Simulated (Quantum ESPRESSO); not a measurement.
# CaC₂: zone-centre modes as displacements

CaC₂ in the trigonal space group R3̄m, with a = 3.769 Å and c = 11.566 Å. The arrows show how the atoms move in three of the vibrations at the zone centre; half a period later all arrows turn round. Modes computed with LDA in Quantum ESPRESSO, at the computed lattice constants.

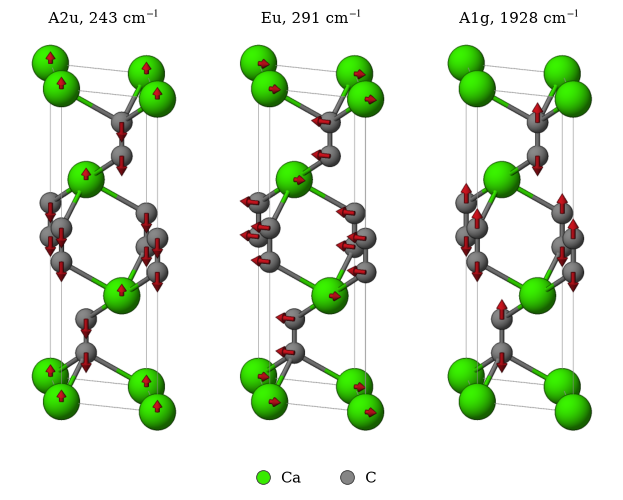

The A2u mode at 243 cm⁻¹: C has 63 % of the kinetic energy. It absorbs infrared light. The Eu mode at 291 cm⁻¹ is twofold, so the motion can also point elsewhere; in it C has 63 % of the kinetic energy. It absorbs infrared light. The A1g mode at 1928 cm⁻¹: only C atoms move. It absorbs no infrared light. For polar vibrations these are the transverse frequencies; the longitudinal partner, which the crystal's own electric field lifts, lies higher.

The structure is taken as given: this run doesn't tell whether it is the form that the compound takes at room conditions.

Measured cost of this study's runs, whether or not they are used above (LDA, CaC2, 3 atoms, k-mesh 6×6×6, cutoff 82 Ry), on shared hosts:

| program | run | hardware | wall time |
| --- | --- | --- | --- |
| Quantum ESPRESSO's pw.x | SCF | 4 MPI ranks of Arm Neoverse V1 | 15 s |
| Quantum ESPRESSO's ph.x | phonons by linear response | 4 MPI ranks of Arm Neoverse V1 | 5.3 min |
| Quantum ESPRESSO's dynmat.x | zone-centre modes, IR and Raman | 1 thread of Arm Neoverse V1 | 0.46 s |

Each time is that of one step. Some steps read the files of earlier runs, which need not all be listed here.

[This study's Quantum ESPRESSO runs used version 7.5.]
